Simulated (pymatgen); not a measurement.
# Sr₂Mg₁₇: X-ray and neutron lines compared

Sr₂Mg₁₇ (space group P6₃/mmc, No. 194); a = 10.535 Å and c = 10.356 Å. The two patterns below are simulations from the same structure, for Cu Kα radiation (1.5418 Å) and neutrons of 2.41 Å (without magnetic scattering). The axis Q = 4π sin θ/λ doesn’t depend on the wavelength, so lines of the same planes stand at the same place.

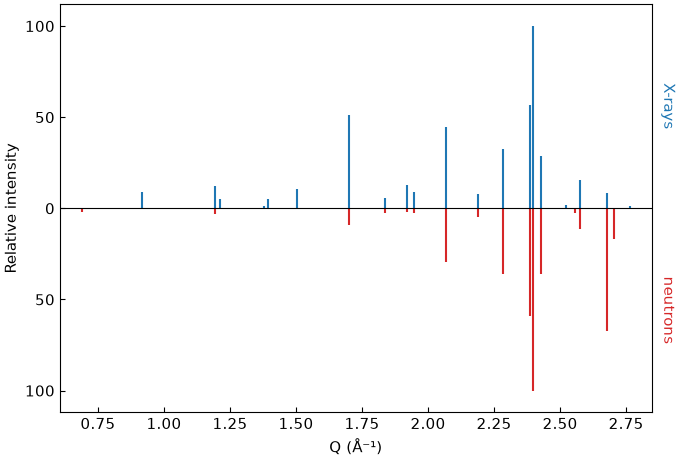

(302), at d = 2.622 Å, is the strongest line with both in the range shown. (222) goes from 8 % with X-rays to 67 % with neutrons. (112) goes from 51 % with X-rays to 9 % with neutrons. X-rays scatter from electrons, so Sr with 38 of them outweighs Mg with 12, and the atoms' scattering falls off towards high Q. Neutrons scatter from nuclei, without such a fall-off, and with scattering lengths that have nothing to do with the number of electrons: 7.0 fm for Sr and 5.4 fm for Mg. The X-ray pattern was computed with B factors of 0.9 to 1.1 Å², the neutron pattern with a B factor of 1.3 Å². Both patterns are scaled to their strongest line in the range shown; lines under about 2 % are missing.

Run times and hardware (pymatgen, Sr2Mg17), all on 1 thread of Arm Neoverse N1, shared host:

| run | wall time |
| --- | --- |
| X-ray powder pattern | 2.2 s |
| neutron powder pattern | 2.2 s |
